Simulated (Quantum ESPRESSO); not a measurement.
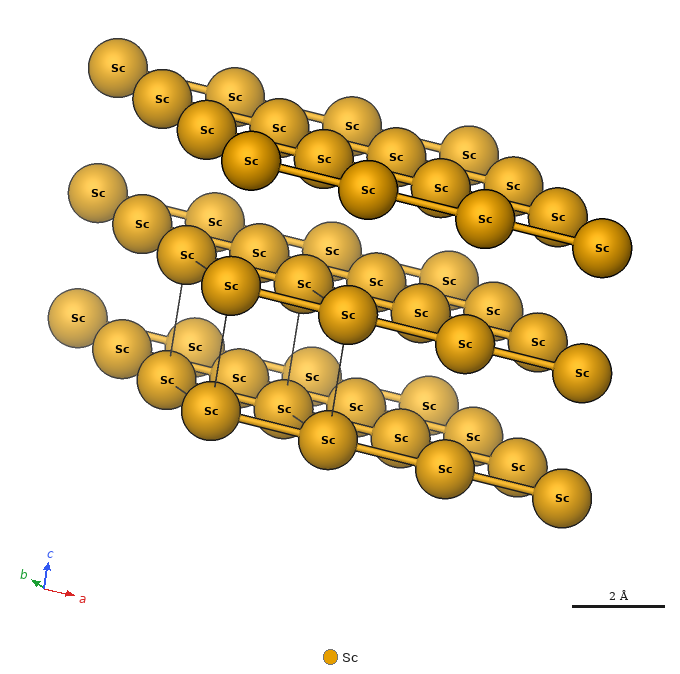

*The input geometry (ball-and-stick view of the cell of the calculation, set on other vectors, repeated 3 × 3 × 2, seen slightly off an axis). An atom can appear more than once, as a periodic image.*

## Relaxation of cell and atoms, with input and output: Sc

Sc (1 atom in the cell), computed with Kohn-Sham DFT of a periodic cell, PW86PBE, SSSP 1.3 efficiency PBE, no spin polarisation (Quantum ESPRESSO 7.5).

The structure derives from a Materials Project entry.

### Input file
```python
import numpy as np
from ase.calculators.espresso import Espresso, EspressoProfile
from ase.io import read

atoms = read('Sc.cif')

input_data = {
    'control': {'calculation': 'scf', 'prefix': 'pwscf', 'outdir': './tmp', 'tprnfor': True, 'tstress': True, 'disk_io': 'low'},
    'system': {'ecutwfc': 60.0, 'nbnd': 11, 'input_dft': 'pw86pbe', 'occupations': 'smearing', 'smearing': 'mp', 'degauss': 0.00999582},
    'electrons': {'conv_thr': 2e-10, 'electron_maxstep': 120, 'mixing_beta': 0.5},
}
pseudopotentials = {'Sc': 'Sc_ONCV_PBE-1.0.oncvpsp.upf'}
profile = EspressoProfile(command='pw.x', pseudo_dir='pseudo')
dft = Espresso(profile=profile, input_data=input_data, pseudopotentials=pseudopotentials, kpts=(6, 5, 5), koffset=(0, 0, 0))
atoms.calc = dft

from ase.optimize import LBFGS
from ase.filters import FrechetCellFilter
done = LBFGS(FrechetCellFilter(atoms), trajectory='opt.traj').run(fmax=0.02, steps=30)
print('converged', done)
print('cell (A)', np.round(atoms.cell.cellpar(), 5))
print(f'energy {atoms.get_potential_energy():.8f} eV')
print('forces (eV/A)')
print(np.round(atoms.get_forces(), 6))
print('stress (eV/A^3, Voigt)')
print(np.round(atoms.get_stress(), 8))
print(f'Fermi level {dft.get_fermi_level():.4f} eV')
```

### File Sc.cif
```
data_Sc
_cell_length_a 3.43710767
_cell_length_b 3.36274583
_cell_length_c 3.56797098
_cell_angle_alpha 98.44844537
_cell_angle_beta 127.63655972
_cell_angle_gamma 116.52452358
_space_group_name_H-M_alt 'P1'
_space_group_name_Hall 'P 1'
_space_group_IT_number 1
loop_
_space_group_symop_operation_xyz
'x,y,z'
loop_
_atom_site_label
_atom_site_type_symbol
_atom_site_symmetry_multiplicity
_atom_site_Wyckoff_symbol
_atom_site_fract_x
_atom_site_fract_y
_atom_site_fract_z
_atom_site_occupancy
Sc1 Sc 1 a 0.0000000000 0.0000000000 0.0000000000 1
```

Launched with:
```bash
OMP_NUM_THREADS=1 python run.py
```

### What the program printed
```
Step          Energy          fmax
LBFGS:    0    -1250.272463        2.822785
LBFGS:    1    -1250.421411        2.021901
LBFGS:    2    -1250.620820        0.609373
LBFGS:    3    -1250.633022        0.524206
LBFGS:    4    -1250.643449        0.382359
LBFGS:    5    -1250.647966        0.305038
LBFGS:    6    -1250.650604        0.257188
LBFGS:    7    -1250.654229        0.182321
LBFGS:    8    -1250.655654        0.149634
LBFGS:    9    -1250.657572        0.119390
LBFGS:   10    -1250.658566        0.135121
LBFGS:   11    -1250.659758        0.161141
LBFGS:   12    -1250.660393        0.120391
LBFGS:   13    -1250.661223        0.050906
LBFGS:   14    -1250.661348        0.052190
LBFGS:   15    -1250.661497        0.050635
LBFGS:   16    -1250.661558        0.030659
LBFGS:   17    -1250.661599        0.006881
converged True
cell (A) [  3.27318   3.26703   3.27114  87.47862 120.57993 120.45877]
energy -1250.66159914 eV
forces (eV/A)
[[0. 0. 0.]]
stress (eV/A^3, Voigt)
[ 8.8140e-05 -1.9006e-04 -2.0383e-04  1.9280e-05 -1.2120e-04  2.0842e-04]
Fermi level 9.4294 eV
```

### Results in brief

| quantity | value |
| --- | --- |
| outcome | converged |
| space group (tolerance 0.01 Å) | P-1 (2) → C2/m (12) |
| electrons treated | 11 |
| free energy | −1250.6617 eV |
| Fermi energy | 9.429 eV |
| gap on the k-point mesh | none (metallic) |
| pressure | 0.02 GPa |
| final volume | 24.86 Å³ |
| largest force (length of the vector) at the end | under 0.001 eV/Å |
| final cell | a = 3.273 Å, b = 3.267 Å, c = 3.271 Å, α = 87.48°, β = 120.58°, γ = 120.46° |
| hardware | 1 thread of AMD EPYC (Zen 5), 16 GiB of memory available, shared host |
| wall time | 1.7 min |
| peak memory | 0.08 GiB |

### Notes

Further notes kept with the run: potentials made for another functional. Points of doubt noted for this run: coarse mesh; potentials made for another functional. The k-point mesh is coarse for a cell of this size, so the results may not be converged.
